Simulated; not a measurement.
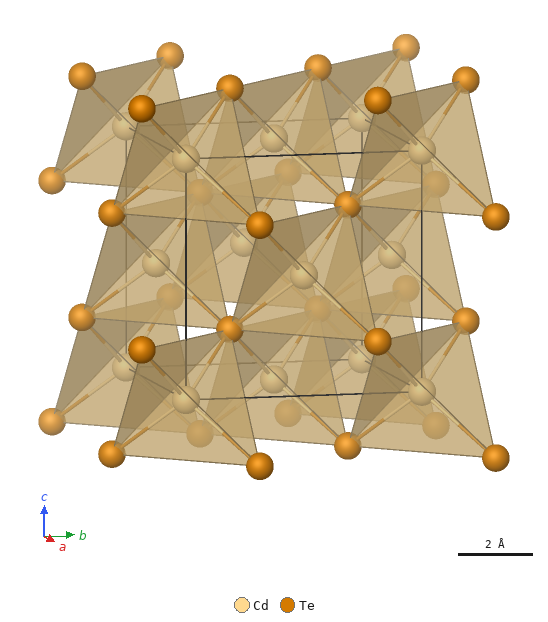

Figure 1. The structure as given in the input (polyhedral view of the cell 4 times as large as that of the calculation, set on its symmetry axes, seen slightly off an axis; polyhedra are completed across the faces of the cell).

**CdTe: geometry relaxation**

CdTe (F-43m, 2 atoms in the cell), computed with DFT, PBE, plane waves, PAW, no spin polarisation.

The structure derives from a Materials Project entry.

### What the program printed
```
Warning: relax: with tetrahedron occupations the Hellmann–Feynman forces and the energy need not agree along the walk (scf.occupations.method in the input reference, under Limitations); prefer a smearing scheme for the relaxation and re-run the relaxed geometry with tetrahedron occupations for the final energies/DOS
Engine: dft, aarch64-unknown-linux-gnu
Pseudopotentials: kind: paw
Pseudopotential: Cd, paw, valence charge 20, recommended cutoff 420 eV (normal), Cd.paw
Pseudopotential: Te, paw, valence charge 16, recommended cutoff 420 eV (normal), Te.paw
Functional definition: PBE
  parameter kappa = 0.804
  parameter beta = 0.06672455060314922
  exchange = pbe_x(kappa = kappa, mu = beta*pi^2/3)
  correlation = pbe_c(beta = beta)
Crystal: 2 atoms, lattice volume = 72.505 Å³
Basis set: ecut = 420 eV, 1411 PW (Γ)
Bands: 22, of which v1, the nominal top of the filled ones, is band 18 counted from 1 (17 counted from 0)
Symmetry: 24 space group operations
Space group: F-43m (ITA 216), of the structure as read, at distance tolerance 4.2e-5 Å
k-points: 47 of 1000 (time reversal used)
Non-local potential: Cd, projectors of the file, l = 0: 3, l = 1: 2, l = 2: 2, l = 3: 1
Non-local potential: Te, projectors of the file, l = 0: 2, l = 1: 2, l = 2: 2, l = 3: 2
PAW form: soft (Blöchl's): semilocal exchange-correlation on the pseudo side does not see the compensation charge
PAW one-centre angular grid: Cd, 590 points (default); XC on 64 Gauss nodes
PAW one-centre angular grid: Te, 590 points (default); XC on 64 Gauss nodes
Initial density: superposition of atomic densities (neutral atoms: chi_scale 0, normalization atom), corrected by the library's trained network
Initial wavefunctions: pseudopotential atomic-orbital guess
Functional: x = pbe(κ = 0.804, μ = 0.2195149727645171), c = pbe(β = 0.06672455060314922)
SCF iter   1: F=—  HF=-15235.340199 eV  |F-HF|=—  |Δ(HF+E_count)|=         —  Δρ=1.49e-3  dr2=4.12e-3  ethr=1.77e-3  ⟨swp⟩=6.3  Hψ=4934  notcnv=0
preconditioner: auto → none  [insulator: Δε(μ)=0.558 eV  Ē_g=11.162 eV  n_scr=14 (ndim 8)  ℏωp=18.5 eV  f_vac=0.207  ε∞_Penn≈3.7]
SCF iter   2: F=—  HF=-15235.339321 eV  |F-HF|=—  |Δ(HF+E_count)|=   8.77e-4  Δρ=5.49e-4  dr2=2.24e-4  ethr=1.14e-5  ⟨swp⟩=3.0  Hψ=2208  notcnv=0
SCF iter   3: F=—  HF=-15235.339376 eV  |F-HF|=—  |Δ(HF+E_count)|=   5.47e-5  Δρ=1.99e-4  dr2=3.07e-5  ethr=6.23e-7  ⟨swp⟩=4.0  Hψ=2245  notcnv=0
SCF iter   4: F=—  HF=-15235.339424 eV  |F-HF|=—  |Δ(HF+E_count)|=   4.74e-5  Δρ=8.98e-5  dr2=8.42e-6  ethr=8.54e-8  ⟨swp⟩=3.3  Hψ=1897  notcnv=0
SCF iter   5: F=—  HF=-15235.339439 eV  |F-HF|=—  |Δ(HF+E_count)|=   1.53e-5  Δρ=2.51e-5  dr2=5.49e-7  ethr=2.34e-8  ⟨swp⟩=3.0  Hψ=1834  notcnv=0
SCF iter   6: F=-15235.339441 eV  HF=-15235.339441 eV  |F-HF|=4.27e-8  |Δ(HF+E_count)|=   2.23e-6  Δρ=3.24e-6  dr2=9.41e-9  ethr=2.78e-10  ⟨swp⟩=5.1  Hψ=3761  notcnv=0
SCF 1 converged in 6 iterations: F = -15235.339441 eV  dr2 = 9.41e-9
  greatest PAW one-centre occupation: 1.000 electrons in one spin orbital (limit 2), on the Cd atom at site 0 (counted from 0), in its partial waves of l = 0
relax step   1: F+E_penalty+E_count = -15235.33944123 eV  Δ(F+E_penalty+E_count) = +0.000e0 eV  max|allowed force component| = 9.252e-17 eV/Å  Δτ_max = 0.0000 Å  P = -0.016 GPa  Ω = 72.505 Å³  (6 SCF iters, dr2 threshold 1.00e-7 eV, accepted)
Initial density: handed on by an earlier stage of this run
Initial wavefunctions: pseudopotential atomic-orbital guess (no wavefunctions were taken with the density)
iter 1 solved again at ethr=9.43e-8 eV; its pass at ethr=3.10e-3 eV (dr2=3.40e-5 eV) is discarded
SCF iter   1: F=—  HF=-15235.339436 eV  |F-HF|=—  |Δ(HF+E_count)|=         —  Δρ=3.14e-6  dr2=9.10e-9  ethr=9.43e-8  ⟨swp⟩=4.0  Hψ=8031  notcnv=0
eigensolver tolerance schedule: the retry pair's looser diagonalisation over-reported the residual by 3729.05 of it (diagonalisation noise at 0.13 of the residual, at the tolerance the schedule requests for it); recorded, not acted on — ethr = c·dr2/N_el stays at c = 1.0e-1
preconditioner: auto → none  [insulator: Δε(μ)=0.584 eV  Ē_g=11.148 eV  n_scr=14 (ndim 8)  ℏωp=18.5 eV  f_vac=0.205  ε∞_Penn≈3.8]
SCF iter   2: F=—  HF=-15235.339441 eV  |F-HF|=—  |Δ(HF+E_count)|=   4.94e-6  Δρ=1.80e-6  dr2=2.70e-9  ethr=2.53e-11  ⟨swp⟩=3.3  Hψ=2675  notcnv=0
SCF iter   3: F=—  HF=-15235.339441 eV  |F-HF|=—  |Δ(HF+E_count)|=   1.80e-8  Δρ=1.24e-6  dr2=1.14e-9  ethr=7.49e-12  ⟨swp⟩=4.7  Hψ=2596  notcnv=0  defer=1
SCF iter   4: F=—  HF=-15235.339441 eV  |F-HF|=—  |Δ(HF+E_count)|=  2.58e-10  Δρ=2.41e-7  dr2=2.80e-11  ethr=3.15e-12  ⟨swp⟩=3.0  Hψ=1784  notcnv=0
SCF iter   5: F=-15235.339441 eV  HF=-15235.339441 eV  |F-HF|=7.28e-12  |Δ(HF+E_count)|=  3.64e-11  Δρ=8.94e-8  dr2=3.72e-12  ethr=1.00e-12  ⟨swp⟩=6.0  Hψ=4563  notcnv=0
SCF 2 converged in 5 iterations: F = -15235.339441 eV  dr2 = 3.72e-12
relax step   2: F+E_penalty+E_count = -15235.33944124 eV  Δ(F+E_penalty+E_count) = -9.026e-9 eV  max|allowed force component| = 9.368e-17 eV/Å  Δτ_max = 0.0000 Å  P = -0.015 GPa  Ω = 72.505 Å³  stress off target by 1.54e-2 GPa  SCF on the basis re-selected at this cell (its energy is not comparable with the rows above)  (5 SCF iters)
```

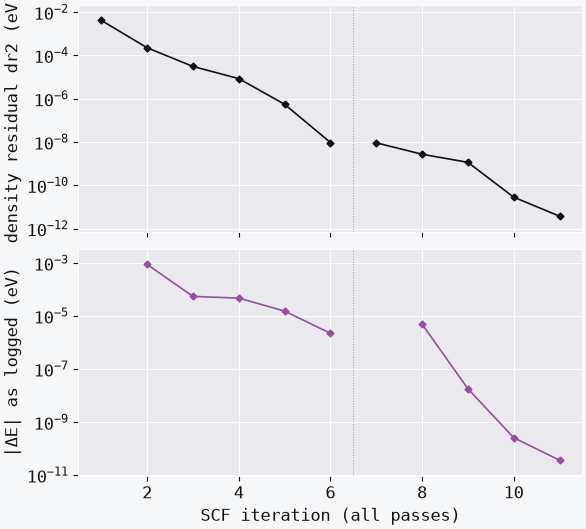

Figure 2. Convergence of the self-consistent field: density residual dr2 and size of the energy change against the SCF iteration. The dotted lines part the SCF passes of the relaxation: geometry steps, rejected trials and re-solves on a re-selected basis. The passes take 6 and 5 iterations.

```
basis re-selected at this cell: Δ(F+E_penalty+E_count) = -9.026e-9 eV, ΔP = +0.000 GPa vs the last step (what re-selecting the basis moved, of the pressure what is left beyond the Pulay correction that the steps carried, after the strain that the cell walked since its last selection, with what the two solves' SCF thresholds leave and, on support functions, any second-order correction that the steps lacked; it is no measure of the basis error at this ecutwfc). This SCF's stress stands 1.54e-2 GPa from its target on what of the cell is left free (relax.cell.stress_tol is 5.00e-2 GPa) and its largest allowed force component is 9.37e-17 eV/Å (relax.f_tol is 1.00e-2 eV/Å): within both
SCF converged after 5 iterations
Free energy (F): -15235.339441 eV
Harris-Foulkes:  -15235.339441 eV  (|F-HF|=7.28e-12)
Internal energy: -15235.339441 eV  (E = F + TS)
E sigma→0 (E₀):  -15235.339441 eV
Fermi energy:    6.595177 eV
--- Per-component energies (eV) ---
  E_band       = -815.331257
  E_kinetic    = 684.541741
  E_local      = -5556.590174  (includes V_loc(G=0)·N_el)
  E_nonlocal   = -276.747781
  E_hartree    = 2789.668096
  E_xc         = -300.455520
  E_vxc        = -324.981042  (∫ρ·V_xc dr)
  E_paw        = -8746.036242  (= ΣΔE_a)
  E_vpaw       = -920.890134  (= ΣTr[D̂ρ^β])
  E_aug_tail   = -0.000160  (compensation charges beyond the density's cutoff)
  E_ewald      = -3829.719400
  E_smearing   = -0.000000  (= −TS)
  E_closure    = 0.000000  (closes the sum)
  Σ components = -15235.339441   (vs F -15235.339441, Δ=0.00e0)
--- Forces (eV/Å), atoms counted from 1 ---
  atom   1  Cd     0.00000000     0.00000000    -0.00000000
  atom   2  Te    -0.00000000     0.00000000     0.00000000
  max |Σ_I F_I| component: 1.46e-16 eV/Å
--- Stress (GPa, compression-positive) ---
       -0.015427      -0.000000      -0.000000
        0.000000      -0.015427       0.000000
       -0.000000       0.000000      -0.015427
  P = ⅓ Tr σ = -0.0154 GPa (-0.154 kbar)
--- Band table (eV; the first three rows and the last of 47) ---
  k-point 0: bands = ["-95.3808", "-56.4430", "-56.4430", "-56.4430", "-29.2950", "-29.2950", "-29.2950", "-29.2891", "-29.2891", "-4.2364", "-1.4844", "-1.4844", "-1.4844", "-1.2674", "-1.2674", "6.5952", "6.5952", "6.5952", "7.1795", "11.2494", "11.2494", "11.2494"]
  k-point 1: bands = ["-95.3808", "-56.4430", "-56.4430", "-56.4430", "-29.2950", "-29.2950", "-29.2950", "-29.2891", "-29.2891", "-4.2036", "-1.4783", "-1.4783", "-1.4575", "-1.2679", "-1.2679", "5.7007", "6.5161", "6.5161", "7.8990", "11.1849", "11.3789", "11.3789"]
  k-point 2: bands = ["-95.3808", "-56.4430", "-56.4430", "-56.4430", "-29.2950", "-29.2949", "-29.2949", "-29.2890", "-29.2890", "-4.1178", "-1.4633", "-1.4633", "-1.3717", "-1.2681", "-1.2681", "4.5686", "6.3265", "6.3265", "8.4095", "11.4629", "11.6510", "11.6510"]
  k-point 46: bands = ["-95.3808", "-56.4430", "-56.4430", "-56.4430", "-29.2951", "-29.2948", "-29.2945", "-29.2891", "-29.2888", "-3.7936", "-1.3802", "-1.3747", "-1.2972", "-1.2613", "-0.7887", "2.6967", "4.5572", "4.6823", "10.4423", "10.8527", "12.6105", "13.1661"]
--- Relaxed structure (1 steps of the walk, 1 accepted, 1 SCFs on fresh bases) ---
  F+E_penalty+E_count = -15235.33944124 eV   max|allowed force component| = 9.368e-17 eV/Å   (the final SCF, on the basis selected at the relaxed cell)
  cell:  # Å, volume = 72.5051 Å³
    - [0.0, 3.309631168, 3.309631168]
    - [3.309631168, 0.0, 3.309631168]
    - [3.309631168, 3.309631168, 0.0]
  atoms:
    - { symbol: Cd, position: [0.0, 0.0, 0.0] }
    - { symbol: Te, position: [0.25, 0.25, 0.25] }
```

### Trajectory as extended XYZ (Å, eV, eV/Å), 2 frames, from step=1 to step=2
```
2
Lattice="0.0000 3.3096 3.3096 3.3096 0.0000 3.3096 3.3096 3.3096 0.0000" Properties=species:S:1:pos:R:3:forces:R:3 step=1 energy=-15235.33944 pressure_GPa=-0.02
Cd    0.0000    0.0000    0.0000    0.0000   0.0000   0.0000
Te    1.6548    1.6548    1.6548    0.0000   0.0000   0.0000
2
Lattice="0.0000 3.3096 3.3096 3.3096 0.0000 3.3096 3.3096 3.3096 0.0000" Properties=species:S:1:pos:R:3:forces:R:3 step=2 energy=-15235.33944 pressure_GPa=-0.02
Cd    0.0000    0.0000    0.0000    0.0000   0.0000   0.0000
Te    1.6548    1.6548    1.6548    0.0000   0.0000   0.0000
```

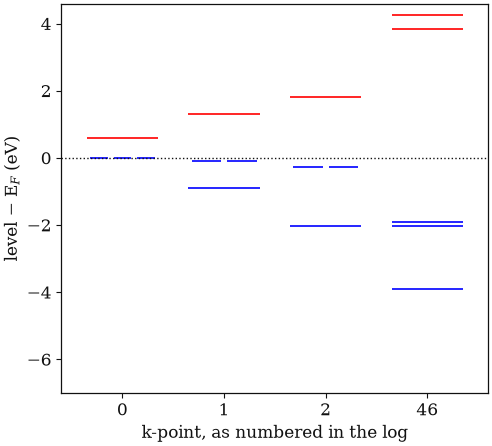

Figure 3. Kohn–Sham levels near the Fermi level (dotted) at the few k-points that the log prints; levels within 0.02 eV of each other stand side by side. Among these points the highest filled and lowest empty levels are 0.58 eV apart, which is the gap on the mesh.

The run was set up as follows.

### Input file
```yaml
crystal:
  lattice:
    - [0.0, 3.309631168, 3.309631168]
    - [3.309631168, 0.0, 3.309631168]
    - [3.309631168, 3.309631168, 0.0]
  atoms:
    - { symbol: Cd, position: [0.0, 0.0, 0.0] }
    - { symbol: Te, position: [0.25, 0.25, 0.25] }
basis:
  ecutwfc: 420
  xc_grid: 1
kpoints:
  mp_grid: { grid: [10, 10, 10] }
hamiltonian:
  xc: pbe
scf:
  occupations: { method: tetrahedron_uncorrected }
output:
  forces: true
  eigenvalues: true
  stress: true
relax:
  adjacent_minimum: "off"
  f_tol: 0.01
  max_steps: 80
  cell: { stress_tol: 0.05 }
```

Launched with:
```bash
dft run input.yaml --threads 1 --pin off --max-ram 2560MiB --backend cpu --events-out ev --progress --plain --runs-dir out
```

### Key numbers

```tsv
quantity	value
outcome	converged
space group (tolerance 0.01 Å)	F-43m (216)
electrons treated	36
free energy	−15235.3394 eV
Fermi energy	6.595 eV
gap on the k-point mesh	0.58 eV
pressure	−0.02 GPa
final volume	72.51 Å³
largest force (length of the vector) at the end	under 0.001 eV/Å
final cell	a = 4.681 Å, b = 4.681 Å, c = 4.681 Å, α = 60.00°, β = 60.00°, γ = 60.00°
hardware	1 thread of Arm Neoverse V2, 112 GiB of memory available, shared host
wall time	13 s
peak memory	0.37 GiB
```

### Notes

Settings chosen away from the usual ones: basis.xc_grid set to 1; scf.occupations.width removed; scf.occupations.method set to tetrahedron_uncorrected (from gaussian).
